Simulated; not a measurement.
**GeH₃O (doublet): correlated methods under varied settings**

Aim: run GeH₃O (doublet) at one geometry under a spread of methods and options, and see what each costs and gives.

Program: an electronic-structure code, Gaussian basis. Level of theory: the settings change from run to run. These are calculated values, not measurements.

22 further runs of the same task are left out: 8 that didn't finish, 14 set aside as unsound or not needed.

### 1 What is computed

The geometry is a PBE0/def2-TZVP stationary point (not a proven minimum). No spin-orbit coupling is included. The filled d shell of Ge may be among the frozen orbitals whatever the setting's name suggests; the logs give the count.

5 atoms, charge 0, spin multiplicity 2.

Atoms are counted from 1 here; the program's logs count them from 0.

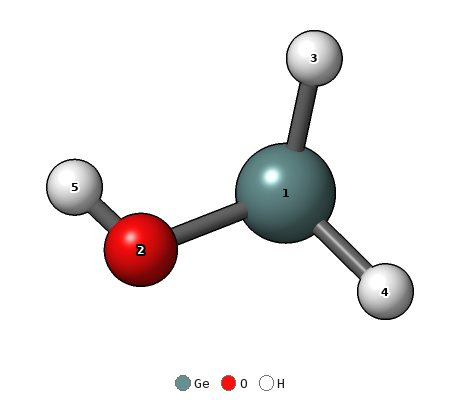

The structure; germanium teal, oxygen red, hydrogen white; atoms are numbered from 1 in the order of the file.

As a file:

```xyz
5
charge 0, multiplicity 2
Ge   -0.0355   -0.0143    0.3240
O     0.0804    0.1095   -1.4538
H     0.7510   -1.2726    0.7957
H     0.6191    1.2927    0.8260
H    -0.0874   -0.7275   -1.8934
```

### 2 CCSD(T) on UHF/6-31G*

Contents of in.yaml:

```yaml
crystal:
  periodic: [false, false, false]
  atoms:
    - {symbol: Ge, position_ang: [-0.035497, -0.014309, 0.323987]}
    - {symbol: O, position_ang: [0.080354, 0.109526, -1.453845]}
    - {symbol: H, position_ang: [0.751050, -1.272631, 0.795719]}
    - {symbol: H, position_ang: [0.619052, 1.292746, 0.826036]}
    - {symbol: H, position_ang: [-0.087378, -0.727459, -1.893356]}
basis:
  gaussian: {orbitals: "6-31G*", point_charges: [{charge: -1.00, position_ang: [5.106, 0.702, -0.731]}]}
magnetization: {spin_polarized: true, initial_magnetization: 1}
correlation: {method: ccsd_t, electrons: outside_noble_gas}
```

Launch:

```console
dft run in.yaml --threads 1 --pin off --events-out ev --progress --plain --max-ram 2393MiB
```

What it wrote, cut to the lines that bear on the results:

```text
Functional definition: HF
  name "HF"
  cite "Fock, Z. Phys. 61, 126 (1930) doi:10.1007/BF01340294"
  parent pbe
[...]
531 factors; integrals over basis functions are off by at most 5.9e-4 eV
[...]
mean field -58549.39574082 eV, -2151.6506072695 hartree, gradient 4.7e-6 eV, S^2 0.754411; 0 other end points of the search recorded, 0 dependent functions left out
15 core orbitals not correlated: weight in the atoms' cores, before any rotation towards them, 0.992 or more for the frozen orbitals, at most 0.007 for the correlated occupied ones
reference -58549.39574082 eV, -2151.6506072695 hartree; 7, 6 occupied and 34, 35 virtual orbitals, 531 factors
second order -6.88226102 eV of doubles, -0.00000000 eV of singles
cycle   1  -7.11996338 eV  change   -2.4e-1 eV  update   7.8e-2
[...]
cycle  11  -7.43522420 eV  change   -9.9e-6 eV  update   1.3e-5
perturbative correction -0.15483324 eV, -0.0056900167 hartree
Total energy: -58556.98579827 eV, -2151.9295367357 hartree
```

Wall time 1.6 s (1 thread of Arm Neoverse V2, shared host).

From the report: ⟨S²⟩ of the determinant 0.754 (pure doublet: 0.75); correlation -7.5901 eV; T1 0.019; largest double amplitude 0.02.

### 3 MRCISD+Q(1,5)/STO-3G

Changes to in.yaml since step 2:

```diff
@@ -9,4 +9,4 @@
 basis:
-  gaussian: {orbitals: "6-31G*", point_charges: [{charge: -1.00, position_ang: [5.106, 0.702, -0.731]}]}
-magnetization: {spin_polarized: true, initial_magnetization: 1}
-correlation: {method: ccsd_t, electrons: outside_noble_gas}
+  gaussian: {orbitals: STO-3G}
+magnetization: {spin_polarized: false, initial_magnetization: 1}
+correlation: {method: fic_mrcisd_q, electrons: valence, active_space: {window: {electrons: 1, orbitals: 5}}}
```

Same command.

What it wrote, cut to the lines that bear on the results:

```text
Functional definition: HF
  name "HF"
  cite "Fock, Z. Phys. 61, 126 (1930) doi:10.1007/BF01340294"
  parent pbe
[...]
291 factors; integrals over basis functions are off by at most 4.7e-5 eV
[...]
mean field -57886.45262934 eV, -2127.2878972814 hartree, gradient 1.3e-6 eV, S^2 0.750000; 0 other end points of the search recorded, 0 dependent functions left out
reference -57886.45262934 eV, -2127.2878972814 hartree; 22, 21 occupied and 4, 5 virtual orbitals, 291 factors
state -57886.45262934 eV, -2127.2878972814 hartree
contracted CI cycle   1: correlation 0.00000000 eV, 0.0000000000 hartree, residual 1.05e1 eV
contracted CI cycle   2: correlation -2.27563531 eV, -0.0836280551 hartree, residual 2.56e0 eV
contracted CI cycle   3: correlation -2.44572637 eV, -0.0898787864 hartree, residual 8.64e-1 eV
contracted CI cycle   4: correlation -2.46525240 eV, -0.0905963546 hartree, residual 2.66e-1 eV
contracted CI cycle   5: correlation -2.46762513 eV, -0.0906835510 hartree, residual 1.19e-1 eV
contracted CI cycle   6: correlation -2.46814822 eV, -0.0907027739 hartree, residual 4.43e-2 eV
contracted CI cycle   7: correlation -2.46820208 eV, -0.0907047534 hartree, residual 1.55e-2 eV
contracted CI cycle   8: correlation -2.46820888 eV, -0.0907050032 hartree, residual 5.08e-3 eV
contracted CI cycle   9: correlation -2.46820952 eV, -0.0907050267 hartree, residual 1.49e-3 eV
state -57886.45262934 eV, -2127.2878972814 hartree; corrected -57889.09192142 eV, -2127.3848894765 hartree
Total energy: -57889.09192142 eV, -2127.3848894765 hartree
```

Run time: 0.33 s. Hardware: 1 thread of Arm Neoverse V2, shared host.

From the report: 5 determinants; active occupations 1.00, 0.00, 0.00, 0.00, 0.00.

### 4 CASSCF(3,7)/6-31G

Changes to in.yaml since step 3:

```diff
@@ -9,4 +9,7 @@
 basis:
-  gaussian: {orbitals: STO-3G}
+  gaussian: {orbitals: 6-31G}
 magnetization: {spin_polarized: false, initial_magnetization: 1}
-correlation: {method: fic_mrcisd_q, electrons: valence, active_space: {window: {electrons: 1, orbitals: 5}}}
+correlation: {active_space: {window: {electrons: 3, orbitals: 7}, states: [{multiplicity: 2, weights: [1, 1, 0.5, 0.5]}]}}
+accuracy: high
+scf: {lower_state_search: light}
+output: {forces: true}
```

The command is unchanged.

What it wrote, cut to the lines that bear on the results:

```text
Functional definition: HF
  name "HF"
  cite "Fock, Z. Phys. 61, 126 (1930) doi:10.1007/BF01340294"
  parent pbe
[...]
814 factors; integrals over basis functions are off by at most 4.7e-9 eV
[...]
mean field -58547.18452420 eV, -2151.5693465573 hartree, gradient 2.3e-8 eV, S^2 0.750000; 0 other end points of the search recorded, 0 dependent functions left out
reference -58547.18452420 eV, -2151.5693465573 hartree; 22, 21 occupied and 22, 23 virtual orbitals, 814 factors
state -58547.61138180 eV, -2151.5850332849 hartree
state -58542.58213460 eV, -2151.4002118591 hartree
state -58541.61229995 eV, -2151.3645710930 hartree
state -58540.47987351 eV, -2151.3229551890 hartree
[...]
Total energy: -58543.74653438 eV, -2151.4430027616 hartree
Atom 0 at    -0.035497    -0.014309     0.323987 Å, force    -0.005349     0.859622     0.190527 eV/Å
Atom 1 at     0.080354     0.109526    -1.453845 Å, force    -0.273108    -0.807234    -0.252514 eV/Å
Atom 2 at     0.751050    -1.272631     0.795719 Å, force     0.331398    -1.132310     0.430965 eV/Å
Atom 3 at     0.619052     1.292746     0.826036 Å, force    -0.112681     0.565452     0.175495 eV/Å
Atom 4 at    -0.087378    -0.727459    -1.893356 Å, force     0.059739     0.514469    -0.544472 eV/Å
Dipole moment:    -0.040371    -0.362761     0.245212 e Å
```

Run time: 7 s. Hardware: 1 thread of Arm Neoverse V2, shared host.

From the report: 147 determinants; active occupations (of the averaged states) 1.80, 0.66, 0.34, 0.17, 0.03, 0.00, 0.00.

### 5 BCCD(T) on ROHF/cc-pVDZ

Changes to in.yaml since step 4:

```diff
@@ -9,7 +9,5 @@
 basis:
-  gaussian: {orbitals: 6-31G}
+  gaussian: {orbitals: cc-pVDZ}
 magnetization: {spin_polarized: false, initial_magnetization: 1}
-correlation: {active_space: {window: {electrons: 3, orbitals: 7}, states: [{multiplicity: 2, weights: [1, 1, 0.5, 0.5]}]}}
-accuracy: high
-scf: {lower_state_search: light}
-output: {forces: true}
+hamiltonian: {pseudopotentials: {relativity: none}}
+correlation: {method: bccd_t, electrons: outside_noble_gas}
```

The command is unchanged.

What it wrote, cut to the lines that bear on the results:

```text
Functional definition: HF
  name "HF"
  cite "Fock, Z. Phys. 61, 126 (1930) doi:10.1007/BF01340294"
  parent pbe
[...]
584 factors; integrals over basis functions are off by at most 1.1e-3 eV
[...]
mean field -58556.76036596 eV, -2151.9212522511 hartree, gradient 3.2e-6 eV, S^2 0.750000; 0 other end points of the search recorded, 0 dependent functions left out
15 core orbitals not correlated: weight in the atoms' cores, before any rotation towards them, 0.992 or more for the frozen orbitals, at most 0.007 for the correlated occupied ones
reference -58556.76036596 eV, -2151.9212522511 hartree; 7, 6 occupied and 34, 35 virtual orbitals, 584 factors
second order -7.51393981 eV of doubles, -0.02584606 eV of singles
cycle   1  -7.85155082 eV  change   -3.1e-1 eV  update   7.7e-2
[...]
cycle  11  -8.14225585 eV  change   -9.3e-6 eV  update   1.4e-5
perturbative correction -0.19880480 eV, -0.0073059415 hartree
Total energy: -58565.10142660 eV, -2152.2277805760 hartree
```

It took 2 s on 1 thread of Arm Neoverse V2, shared host.

From the report: correlation -8.3411 eV; largest double amplitude 0.04.

### 6 The runs in one table

```tsv
level	correlated	functions	energy (eV)	time
CCSD(T) on UHF/6-31G* (beside a point charge)	outside noble gas	56	-58556.9858	1.6 s
MRCISD+Q(1,5)/STO-3G	valence	26	-57889.0919	0.33 s
CASSCF(3,7)/6-31G (mean of several states)		44	-58543.7465	7 s
BCCD(T) on ROHF/cc-pVDZ	outside noble gas	56	-58565.1014	2 s
```

### 7 Outcome

| quantity | value |
| --- | --- |
| runs | 4 |
| quickest | MRCISD+Q(1,5)/STO-3G, 0.33 s |
| slowest | CASSCF(3,7)/6-31G (mean of several states), 7 s |

In words: Total energies in different bases, with other cores or another treatment of relativity can't be set against each other. CASSCF(3,7)/6-31G (mean of several states) took 21 times as long as MRCISD+Q(1,5)/STO-3G; the jobs differ in more than the method.
